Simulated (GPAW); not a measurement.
# X-ray absorption near the Sc K edge of ScCd with and without a core hole

ScCd (space group Pm3̄m, No. 221), with a = 3.526 Å. The absorbing Sc atom has eight Cd at 3.05 Å and six Sc at 3.53 Å as nearest neighbours. The Sc K edge was computed with LDA in GPAW, from dipole transitions into the empty bands. The lines are broadened by a Gaussian of 0.9 eV full width that widens to 3.5 eV at 25 eV.

Both curves are for the same site and scaled to the same mean over the first 20 eV, so a change of the whole doesn't show. Each counts energy from its own Fermi level.

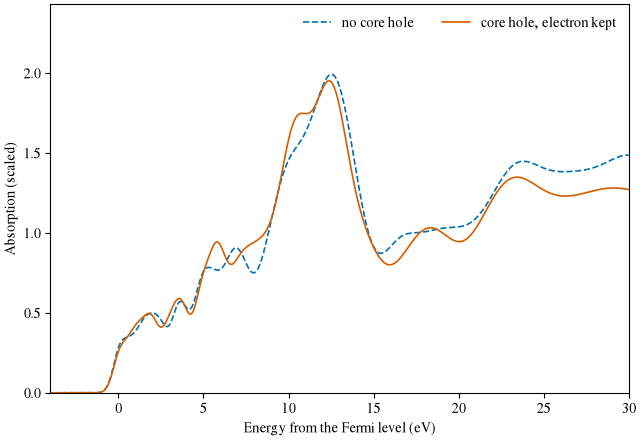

Point by point the curves differ by up to 11 % of the greatest height. A strong maximum stays near 12.4 eV. Quadrupole transitions into the 3d states, which add to the pre-edge, are left out. The cell is small for a core hole: its images are 7.1 Å away. Whether ScCd takes this structure at room conditions isn't tested here.

Wall times of the underlying runs (GPAW, LDA, ScCd, cutoff 430 eV), all on 4 MPI ranks of Arm Neoverse V2, shared host:

| run | atoms | k-mesh | spectrum's k-mesh | empty bands | core hole | wall time |
| --- | --- | --- | --- | --- | --- | --- |
| SCF | 2 | 7×7×7 | – | – | – | 4.3 s |
| core-level spectrum | 2 | 10×10×10 | 7×7×7 | 34 | – | 27 s |
| core-level spectrum | 16 | 4×4×4 | 4×4×4 | 251 | XCH | 17 min |
